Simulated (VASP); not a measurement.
# LaBi: energy above the fitted minimum against volume, fitted and tested on a withheld row

The database entry behind the starting cell differs from later determinations by our own check (about 0.2 % short), so it need not match the best structure at ambient conditions.

System: LaBi, 1 La and 1 Bi in the cell, space group Fm-3m. From the study “LaBi with LDA: from relaxation to properties”.

Method: Birch-Murnaghan fit, LDA; plane waves and PAW (VASP 6.6.1). The k-sampling is coarse for a metal, so the Fermi level, pressures and the shape of the cell carry errors. Modes at Γ alone can't show that the crystal is stable at other wave vectors. No search among competing phases was made, and a listed structure need not be the one stable at ambient conditions. All values are for a static lattice at zero temperature.

Results; the value marked ? is withheld:

| volume (Å³/atom) | energy above the fitted minimum (eV/atom) |
| --- | --- |
| 32.349 | 0.02447 |
| 33.037 | ? |
| 33.725 | 0.00272 |
| 34.414 | 0.00001 |
| 35.102 | 0.00201 |
| 35.79 | 0.00826 |
| 36.478 | 0.01838 |

**Question.** Choose a law, fit it, and give the withheld energy above the fitted minimum (volume = 33.037 Å³/atom).

**Law.** Energy against volume follows the Birch–Murnaghan form, which is a polynomial in the Eulerian strain: third order, a cubic in t = (V/34.414)^(−2/3) − 1. In symbols, E = c0 + c1 t + c2 t² + c3 t³, with energy above the fitted minimum in eV/atom.

**Fit.** Least squares on 6 rows gives c0 = 1.6715e-6, c1 = 0.0206555, c2 = 13.2541 and c3 = 1.17246.

| volume (Å³/atom) | t | computed | fit | computed − fit |
| --- | --- | --- | --- | --- |
| 32.349 | 0.042116 | 0.02447 | 0.024469 | 0.000001 |
| 33.725 | 0.013574 | 0.00272 | 0.002727 | -0.000007 |
| 34.414 | 0 | 0.00001 | 0.000002 | 0.000008 |
| 35.102 | -0.01311 | 0.00201 | 0.002006 | 0.000004 |
| 35.79 | -0.025798 | 0.00826 | 0.008270 | -0.000010 |
| 36.478 | -0.038086 | 0.01838 | 0.018376 | 0.000004 |

The slope vanishes at t = -7.79e-4, so the minimum lies at V = 34.414 × (1 + t)^(−3/2) = 34.45 Å³/atom. There B = V d²E/dV² = (4/9)(1 + t)² (d²E/dt²) / V = 54.7 GPa.

**Prediction.** At volume = 33.037 Å³/atom, t = 0.027597, so the law predicts 0.010691 eV/atom. The computed value is 0.01073 eV/atom, 0.000039 above the prediction. The row lies between fitted rows, so this is an interpolation. The miss is 6.1 times the rms residual of the fit, 0.000006.

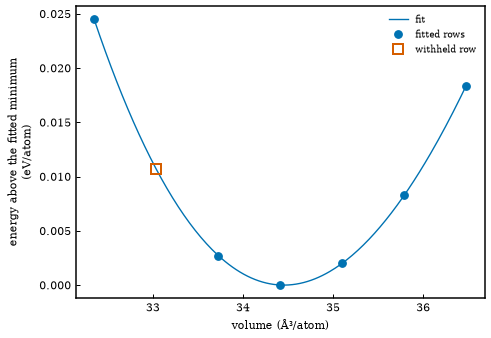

The rows, the fitted law and the withheld row.

Measured cost of this study's runs, whether or not they are used above (VASP, LaBi, 2 atoms, cutoff 400 eV), all on 2 MPI ranks of AMD EPYC 9R45 (Zen 5), shared host:

| run | level | k-mesh | runs | wall time |
| --- | --- | --- | --- | --- |
| cell relaxation | LDA | 5×5×5 | 2 | 3.2 to 7.6 s each |
| SCF | LDA | 5×5×5 | 7 | 3 to 3.4 s each |
| SCF and bands | LDA | 5×5×5 | 1 | 29 s |
| SCF and DOS | LDA | 8×8×8 | 1 | 8 s |
| SCF and bands | LDA, spin-orbit | 4×4×4 | 1 | 2.4 min |
| DFPT phonons | LDA | 10×10×10 | 1 | 2.4 min |

[Hosts, paths, dates, database ids (printed as entryN), source tags and the programs' standing remarks are cut or masked in the printed files.]

[A measured line is paired with the nearest computed mode of its activity, which favours agreement.]

[In band tables of VASP the shares of atoms and orbitals are scaled to a sum of 1 inside the atoms' spheres.]
